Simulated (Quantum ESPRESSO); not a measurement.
# CsBr: infrared lines

CsBr (space group Pm3̄m, No. 221), with a = 4.138 Å. The modes were computed with LDA in Quantum ESPRESSO (a plane-wave cutoff of 653 eV and 6 × 6 × 6 k-points), at the computed lattice constants. Each line is drawn with a width of 4 cm⁻¹, chosen for the plot; the lines are those of transverse modes, and the longitudinal ones of polar modes lie higher.

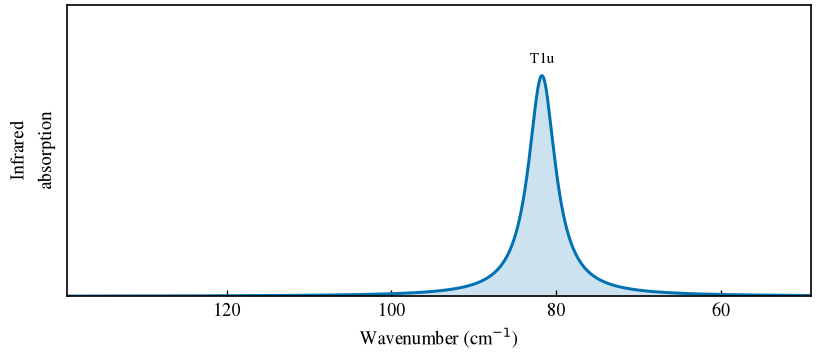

With two atoms in the primitive cell there are 3 optical modes. The two transverse ones lie at 81.7 cm⁻¹; the longitudinal one is lifted by its electric field.

Measured cost of this study's runs, whether or not they are used above (LDA, CsBr, 2 atoms, k-mesh 6×6×6, cutoff 48 Ry), on shared hosts:

| program | run | hardware | wall time |
| --- | --- | --- | --- |
| Quantum ESPRESSO's pw.x | SCF | 4 MPI ranks of Intel Xeon 6975P-C (Granite Rapids) | 3.1 s |
| Quantum ESPRESSO's ph.x | phonons by linear response | 4 MPI ranks of Intel Xeon 6975P-C (Granite Rapids) | 23 s |
| Quantum ESPRESSO's dynmat.x | zone-centre modes, IR and Raman | 1 thread of Intel Xeon 6975P-C (Granite Rapids) | 0.66 s |

Each time is that of one step. Some steps read the files of earlier runs, which need not all be listed here.

[This study's Quantum ESPRESSO runs used version 7.5.]
